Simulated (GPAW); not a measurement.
# Bands of BaS along high-symmetry lines

BaS, cubic, space group Fm3̄m (No. 225), with a = 6.388 Å. These bands were computed with PBE in GPAW (a plane-wave cutoff of 450 eV). Dots are the computed points. Zero is the top of the valence band.

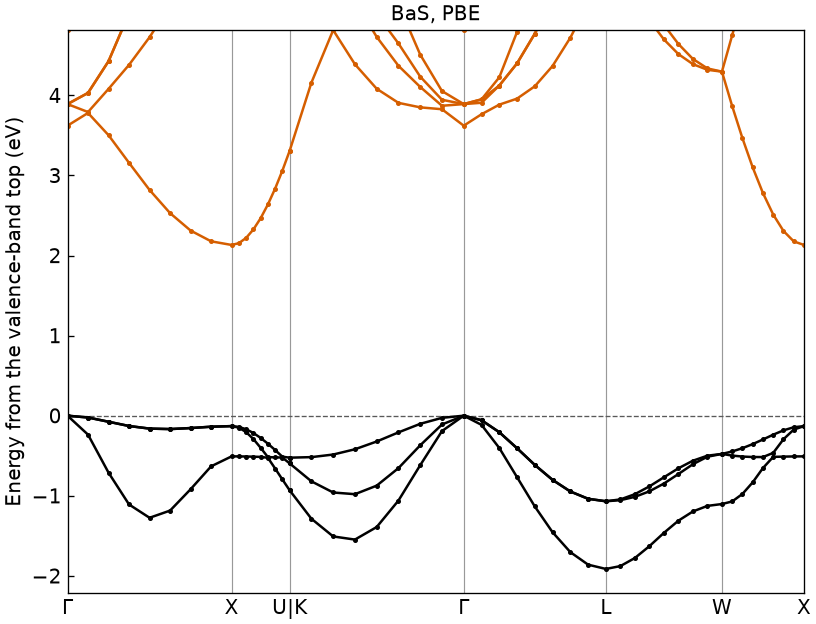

Along this path the valence-band top lies at Γ and the conduction-band bottom at X. The gap between them is 2.13 eV and indirect; the smallest vertical gap is 2.26 eV, at X. The uppermost set of filled bands, three in number, spans 1.9 eV on these lines. Gaps from PBE tend to fall short of measured ones, often by a third or more. The run leaves out spin–orbit coupling, which splits some of these bands by up to a few tenths of an eV.

| point | highest filled (eV) | lowest empty (eV) | difference (eV) |
| --- | --- | --- | --- |
| Γ | 0.00 | 3.62 | 3.62 |
| X | −0.13 | 2.13 | 2.26 |
| U | −0.52 | 3.31 | 3.83 |
| K | −0.52 | 3.31 | 3.83 |
| L | −1.07 | 5.56 | 6.63 |
| W | −0.48 | 4.30 | 4.77 |

Some of these levels lie outside the frame of the plot.

Measured cost of this study's runs, whether or not they are used above (GPAW, PBE, BaS, 2 atoms, cutoff 450 eV), all on 4 MPI ranks of Arm Neoverse V2, shared host:

| run | k-mesh | wall time |
| --- | --- | --- |
| SCF | 6×6×6 | 4.3 s |
| bands | – | 6.7 s |

Each time is that of one step. Some steps read the files of earlier runs, which need not all be listed here.
